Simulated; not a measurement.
# Zn_Si (−1) in a 126-atom cell of Si3N4 (P6_3/m), part 2 of 2

Aim: the structure, spin and electronic states of Zn_Si in Si3N4 (P6_3/m) with charge −1. The model is a cell of 126 host atoms with 1 Si taken out and 1 Zn put in.

Plane-wave PAW DFT, PBEsol; relaxation and single points of a defect supercell at fixed charge in a uniform background.

So far: The structure; Relaxation, PBEsol.

## 2. Relaxation, PBEsol (continued)

Level of this step: plane-wave PAW DFT, PBEsol; relaxation of all atoms of a defect supercell at fixed charge in a uniform background; PAW set soft_1.

Relaxation path:

| step | energy less that of the first step (eV) | largest force component (eV/Å) |
| --- | --- | --- |
| 1 | 0.0000 | 6.7336 |
| 2 | -4.1734 | 3.7171 |
| 3 | -6.6616 | 0.5002 |
| 4 | -6.7428 | 0.1532 |
| 5 | -6.7532 | 0.0671 |
| 6 | -6.7552 | 0.0314 |
| 7 | -6.7546 | 0.1046 |
| 8 | -6.7556 | 0.0082 |

Relaxation step 7 was tried and not accepted.

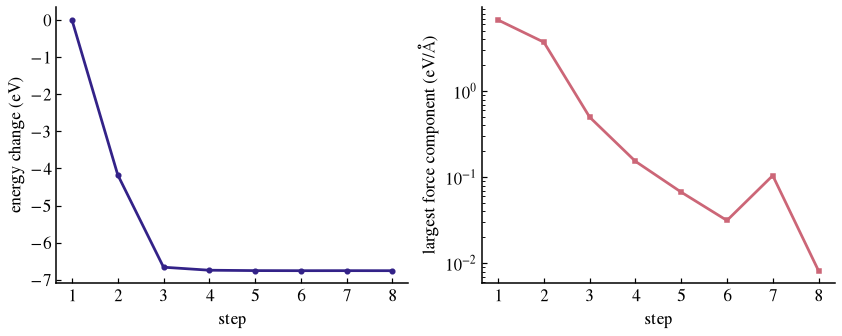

Energy and largest force along the relaxation.

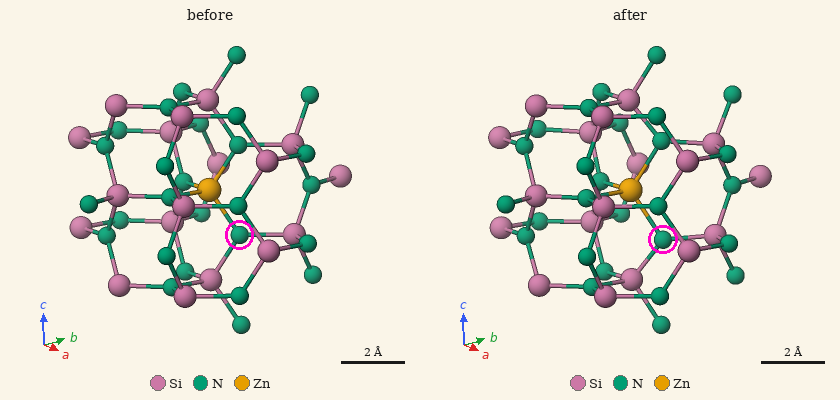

Before and after: the atoms that start within 5 Å of the centre. N71, which moves most, is ringed if it is among them.

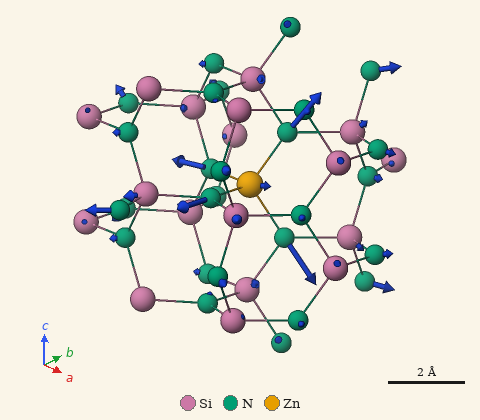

Displacements in the relaxation from the typed sites near the centre, exaggerated, the mean shift taken out; the longest in the cell stands for 0.18 Å.

The atoms that moved most (Å, from the sites as typed, ahead of the random displacement, the mean shift of all atoms taken out):

| atom | dx | dy | dz | length |
| --- | --- | --- | --- | --- |
| N71 | 0.031 | 0.105 | -0.145 | 0.182 |
| N113 | 0.028 | 0.104 | 0.145 | 0.180 |
| N62 | 0.136 | -0.107 | -0.001 | 0.173 |
| N67 | -0.096 | -0.120 | -0.001 | 0.154 |
| N76 | 0.010 | -0.099 | 0.000 | 0.100 |
| N119 | 0.010 | 0.084 | 0.019 | 0.087 |
| N35 | 0.009 | 0.083 | -0.020 | 0.086 |
| Si52 | 0.029 | -0.052 | 0.000 | 0.059 |

The largest force component ends at 0.0082 eV/Å, within the tolerance of 0.02 eV/Å. The energy fell by 6.76 eV, counted from the randomly displaced start.

Neighbours of Zn44 at the end:

| atom | distance (Å) |
| --- | --- |
| N71 | 1.896 |
| N113 | 1.896 |
| N67 | 1.922 |
| N62 | 1.922 |
| Si2 | 2.902 |
| Si86 | 2.903 |
| Si56 | 3.041 |
| Si89 | 3.060 |
| Si47 | 3.061 |
| N83 | 3.088 |
| Si52 | 3.093 |
| Si91 | 3.109 |
| Si49 | 3.109 |

## 3. Levels and charges at this geometry

Defect states can disperse in a cell of this size, so the energy is taken again at a 2×2×2 shifted mesh, on the relaxed structure. This run also reports how far each state near the gap is spread, and the spin density at the nuclei.

The sampling is now a 2×2×2 shifted mesh.

Contents of qm1_M1.point/input.yaml:

```yaml
crystal:
  checkpoint: "../qm1_M1.relax.run"
  host: checkpoint
total_charge: -1
basis:
  ecutwfc: 420
  xc_grid: 2
hamiltonian:
  xc: pbesol
  pseudopotentials: { kind: paw, paw: { folder: soft_1 }, xc_functional: pbe }
kpoints:
  mp_grid: { grid: [2, 2, 2], shift: [0.5, 0.5, 0.5] }
magnetization:
  spin_polarized: true
  initial_magnetization: 1
  spin_locking: { lock_magnetization: hard }
scf:
  occupations: { method: fermi_dirac, width: 0.01 }
  max_iter: 100
output:
  forces: true
  eigenvalues: true
  charged_corrections:
    epsilon: [4.29, 4.29, 4.37]
    static_epsilon: [8.29, 8.29, 8.25]
    defect_position: [0.352834, 0.473222, 0.583333]
  eigenstates: { localisation: true }
  populations: true
  efg: {}
checkpoint:
  read: "../qm1_M1.relax.run"
  write: "../qm1_M1.point.run"
  compress: false
  write_wavefunctions: false
  write_every: 100000
```

Launch:

```bash
dft run input.yaml --threads 4 --pin off --max-ram 15073MiB --backend cpu --events-out ev --progress --plain --runs-dir out
```

Numbers of over 12 decimals in the logs are rounded to 6 here.

The log of the run:

```text
[...]
crystal.checkpoint: the structure is that of <dir>, a `relax` run, at its step 8: its result, under pbesol at a charge of -1 e; 126 atoms read, 0 with a starting moment; crystal.structure_sha256 for this input is
[...]
Crystal: 126 atoms, lattice volume = 1318.628 Å³
Basis set: ecut = 420 eV, 25805 PW (Γ), exchange–correlation on 180×180×120 points (8 copies of the dense FFT grid, shifted against one another)
Bands: 419, of which v1, the nominal top of the filled ones, is band 293 counted from 1 (292 counted from 0)
Symmetry: 1 space group operations
[...]
k-points: 4 of 8 (time reversal used)
[...]
Stability of the state it starts from, as read at its close in the collinear treatment: not read negative (Ritz values of 1 − χ₀K, real part plus size of imaginary part, from 1.1 to 1.3, by its mixing steps under no symmetry); [...]
Starting moments: Σ|m| = 1 μB on 126 of 126 sites; this step starts from the density that it was given
[...]
iter 1 solved again at ethr=8.78e-6 eV; its pass at ethr=3.10e-3 eV (dr2=5.13e-2 eV) is discarded
[...]
SCF iter  12: F=-63609.400271 eV  HF=-63609.400271 eV  |F-HF|=5.68e-10  |Δ(HF+E_count)|=  1.75e-10  Δρ=2.35e-7 (↑6.57e-8 ↓2.35e-7)  dr2=1.40e-9  dr2_m=1.80e-10  M=1.000 μB ∫|m|=1.072 μB  ethr=1.01e-12  ⟨swp⟩=2.0  Hψ=5176  notcnv=0
SCF 1 converged in 12 iterations: F = -63609.400271 eV  dr2 = 1.40e-9
[...]
SCF converged after 12 iterations
[...]
Magnetization: 1.0000 μB (293.0000 up, 292.0000 down)
Absolute magnetization: 1.0739 μB (∫|ρ↑−ρ↓|, with the PAW one-centre terms)
[...]
Per-site moments (μB) at R_I (Å): [(-1.3529967363219912e-5, 0.711884), (0.000177122, 0.686255), (-2.6527368183049843e-6, 0.711728), [... 123 left out ...]
Free energy (F): -63609.400271 eV
[...]
Internal energy: -63609.395473 eV  (E = F + TS)
E sigma→0 (E₀):  -63609.397872 eV
Entropy (-TS):   -0.004798 eV (-0.038 meV/atom)
Fermi energy:    8.220709 (↑ 10.382809, ↓ 8.220693) eV
[...]
--- Forces (eV/Å), atoms counted from 1 ---
  atom   1  Si     0.00514277    -0.00196657    -0.00163210
  atom   2  Si     0.04153383    -0.01648239     0.00247474
  [... 41 atoms left out ...]
  atom  44  Zn     0.00072715    -0.00385183     0.00060084
  [... 7 atoms left out ...]
  atom  52  Si     0.00316070     0.07631890     0.00107087
  [... 3 atoms left out ...]
  atom  56  Si    -0.06362109    -0.04011719    -0.00890139
  [... 5 atoms left out ...]
  atom  62  N      0.03038544    -0.02313555     0.00571445
  [... 4 atoms left out ...]
  atom  67  N     -0.01831329    -0.01548665     0.00918443
  [... 3 atoms left out ...]
  atom  71  N     -0.01168319     0.04180550    -0.00576431
  [... 14 atoms left out ...]
  atom  86  Si     0.02203225    -0.01154200     0.00050558
  [... 4 atoms left out ...]
  atom  91  Si     0.02599766     0.00812512    -0.04140223
  [... 21 atoms left out ...]
  atom 113  N      0.00208343     0.03493150     0.00220145
  [... 13 atoms left out ...]
  max |Σ_I F_I| component: 1.06e-5 eV/Å
--- PAW observables at the nuclei: V_zz in 10²¹ V/m², potentials from the cell's mean, atoms counted from 1 ---
  [... 2 lines on atoms farther from the defect left out ...]
  atom   2  Si V_zz =    -2.598124   η = 0.2910   by run symmetry: allowed
            electrostatic potential = -1360.340962 V   contact ρ = 12820.630353 e/Å³   contact ρ_s (e/Å³): all electrons -0.050691, valence -0.049415
  [... 82 lines on atoms farther from the defect left out ...]
  atom  44  Zn V_zz =    -0.539721   η = 0.8027   by run symmetry: allowed
[...]
atom  52  Si V_zz =    -1.923968   η = 0.5687   by run symmetry: allowed
[...]
atom  56  Si V_zz =    -2.055659   η = 0.5978   by run symmetry: allowed
[...]
atom  62  N  V_zz =    -2.687620   η = 0.3226   by run symmetry: allowed
[...]
atom  67  N  V_zz =    -2.838051   η = 0.6044   by run symmetry: allowed
[...]
atom  71  N  V_zz =    -2.728206   η = 0.4835   by run symmetry: allowed
[...]
atom  86  Si V_zz =    -2.600218   η = 0.2913   by run symmetry: allowed
[...]
atom  91  Si V_zz =    -2.858495   η = 0.4247   by run symmetry: allowed
[...]
atom 113  N  V_zz =    -2.722464   η = 0.4926   by run symmetry: allowed
[...]
F Makov-Payne    = n/a  (the rows are of the electrons' constant alone; dft place-levels tells what screens the charge)
[...]
--- Band table (eV; the first three rows and the last of 8) ---
[...]
[... further k-points left out ...]
--- Löwdin populations: 126 sites ---
  site symbol       q [e]    m [muB]
     0     Si      2.6476    -0.0001
     1     Si      2.6733    -0.0026
  [... 41 atoms left out ...]
    43     Zn     10.4593     0.0219
  [... 7 atoms left out ...]
    51     Si      2.6595    -0.0028
  [... 3 atoms left out ...]
    55     Si      2.6619    -0.0044
  [... 5 atoms left out ...]
    61      N      5.9572     0.3318
  [... 4 atoms left out ...]
    66      N      6.0510     0.0822
  [... 3 atoms left out ...]
    70      N      6.0574     0.0735
  [... 14 atoms left out ...]
    85     Si      2.6733    -0.0026
  [... 4 atoms left out ...]
    90     Si      2.6629    -0.0017
  [... 21 atoms left out ...]
   112      N      6.0576     0.0731
  [... 13 atoms left out ...]
  spilling = 0.014131 (of n_electrons = 585.000000)
```

Wall time 10 min (4 threads of Arm Neoverse V1, shared host); peak memory 10 GiB.

The column dr2 measures how far the density is from self-consistency, as an energy; F and HF (Harris–Foulkes) agree once it is small.

Under PBEsol at a 2×2×2 shifted mesh the largest force component on this structure is 0.08 eV/Å.

From eigenstates.tsv, first k-point; energies on the run's zero. The participation number counts the atoms that a state is spread over, of 126; bands count from 0.

| spin | band | energy (eV) | occupation | participation | largest share on | share |
| --- | --- | --- | --- | --- | --- | --- |
| down | 286 | 7.681 | 1.00 | 46.8 | N22 | 0.06 |
| down | 287 | 7.736 | 1.00 | 40.8 | N64 | 0.09 |
| down | 288 | 7.818 | 1.00 | 37.7 | N106 | 0.07 |
| down | 289 | 7.905 | 1.00 | 15.2 | N71 | 0.17 |
| down | 290 | 8.059 | 1.00 | 12.0 | N67 | 0.17 |
| down | 291 | 8.167 | 0.99 | 12.4 | N67 | 0.22 |
| down | 292 | 8.239 | 0.13 | 7.5 | N62 | 0.33 |
| down | 293 | 12.627 | 0.00 | 92.4 | Si3 | 0.02 |
| down | 294 | 12.719 | 0.00 | 109.0 | Si53 | 0.02 |
| down | 295 | 12.741 | 0.00 | 91.6 | Si100 | 0.03 |
| down | 296 | 12.897 | 0.00 | 84.4 | Si93 | 0.02 |
| up | 287 | 7.708 | 1.00 | 40.4 | N64 | 0.06 |
| up | 288 | 7.787 | 1.00 | 42.9 | N106 | 0.07 |
| up | 289 | 7.804 | 1.00 | 17.6 | N62 | 0.13 |
| up | 290 | 7.888 | 1.00 | 29.1 | N62 | 0.09 |
| up | 291 | 7.982 | 1.00 | 14.2 | N67 | 0.17 |
| up | 292 | 8.086 | 1.00 | 12.3 | N67 | 0.22 |
| up | 293 | 12.624 | 0.00 | 92.5 | Si3 | 0.02 |
| up | 294 | 12.716 | 0.00 | 109.5 | Si53 | 0.02 |
| up | 295 | 12.739 | 0.00 | 91.5 | Si100 | 0.03 |
| up | 296 | 12.895 | 0.00 | 84.6 | Si93 | 0.02 |
| up | 297 | 12.939 | 0.00 | 84.6 | Si92 | 0.02 |

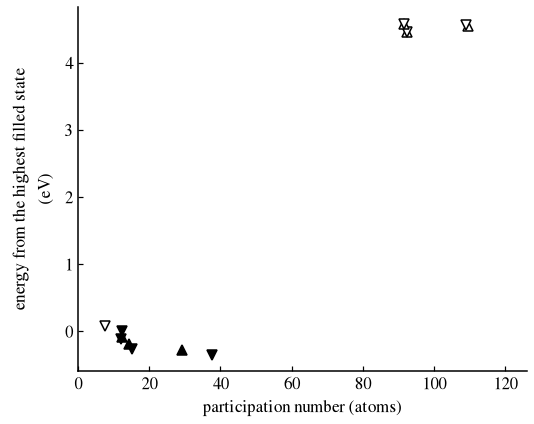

States next to the filling edge at the first k-point: energy against spread. Filled marks are occupied, open marks empty; triangles up and down are the spins.

Valence electrons by atom (Löwdin), nearest atoms first, with the excess over far atoms of the same element, which can also hold differences between inequivalent host sites (the log counts sites from 0):

| atom | distance from the centre (Å) | electrons | excess |
| --- | --- | --- | --- |
| Zn44 | 0.05 | 10.459 | - |
| N67 | 1.89 | 6.051 | 0.143 |
| N62 | 1.90 | 5.957 | 0.049 |
| N113 | 1.92 | 6.058 | 0.149 |
| N71 | 1.92 | 6.057 | 0.149 |
| Si2 | 2.90 | 2.673 | 0.025 |
| Si86 | 2.90 | 2.673 | 0.025 |
| Si56 | 3.04 | 2.662 | 0.014 |

The largest moments in the atoms' spheres: N62 0.21, N20 0.06, N104 0.06, N67 0.05, N71 0.04, N113 0.04 μB.

Isotropic hyperfine couplings from the contact spin densities (Fermi contact term with core polarisation, no dipolar part), the largest:

| atom | isotope | distance from the centre (Å) | contact spin density (e/Å³) | A (MHz) |
| --- | --- | --- | --- | --- |
| Zn44 | 67Zn | 0.05 | -0.352 | -14.6 |
| Si56 | 29Si | 3.04 | -0.0985 | 13.0 |
| Si52 | 29Si | 3.06 | -0.0983 | 12.9 |
| N62 | 14N | 1.90 | 0.141 | 6.8 |
| Si2 | 29Si | 2.90 | -0.0507 | 6.7 |
| Si86 | 29Si | 2.90 | -0.0504 | 6.6 |
| Si47 | 29Si | 3.10 | -0.0279 | 3.7 |
| Si89 | 29Si | 3.10 | -0.0278 | 3.7 |
| Si10 | 29Si | 4.17 | -0.0258 | 3.4 |
| Si94 | 29Si | 4.17 | -0.0253 | 3.3 |

From the caveats of place-levels on the PBEsol run of this state at a 2×2×2 shifted mesh, each cut to its opening words:

- charge −1 (1 μB): it parts from the run at its places by a charge that spreads by about 4.4 Å along one vector (2 Å or more is wide), by its potential at epsilon [4.29, 4.29, [...]

## 4. Outcome

```yaml
charge: −1
total_moment: 1.00 μB, locked in the input
energy_gained_in_the_first_finished_relaxation_of_this_state_as_set_up: 6.76 eV, from the randomly displaced start
largest_displacement_from_the_ideal_sites: 0.18 Å
neighbours_of_zn44: N 1.90, N 1.90, N 1.92, N 1.92, Si 2.90, Si 2.90 Å
correction_by_place_levels_image_charge_and_alignment_pbesol: 0.20 eV
move_of_zn44_off_its_site: 0.04 Å
states_at_the_filling_edge: filled in part
largest_moment_in_an_atom_s_sphere: 0.21 μB on N62
```

What this shows: At charge −1 the cell relaxes by 6.76 eV from its start (a figure that depends in part on that start) in its first finished relaxation; after the last one (PBEsol) atoms stand up to 0.18 Å from the ideal sites. place-levels (PBEsol) holds charge −1 at 1 μB, and puts (0/−1) at 0.21 eV and (−1/−2) at 0.76 eV above the valence top, with a gap of 4.19 eV. The energy fell by 6.756 eV from the randomly displaced start; against the sites as typed, N71 ends farthest off, by 0.18 Å, once the mean shift is taken out. Against a neutral run at the same places, place-levels reads the difference in charge as wide (4.37 Å where it is widest against the cell, wide from 1.98 Å); the carrier so read can be that of either run. Under PBEsol at a 2×2×2 shifted mesh, some levels at the filling edge are filled in part, under a smearing of 0.01 eV. Keep in mind: the images are only 8.7 Å apart; PBEsol makes the gap too small and tends to spread out bound carriers.

[Logs are printed without paths, hosts, clocks, repeated set-up lines and the standing remarks that a program may print on its own settings, such as how far it seeks lower states.]

[Hosts, paths, dates, database ids (printed as entryN), source tags and the programs' standing remarks are cut or masked in the printed files.]

[A defect's name tells the site on which it was built; relaxed atoms can leave that site.]

[For some hosts the program warned that the k-mesh of the response run may be too coarse for force constants and the static dielectric constant; such warnings are not shown here.]
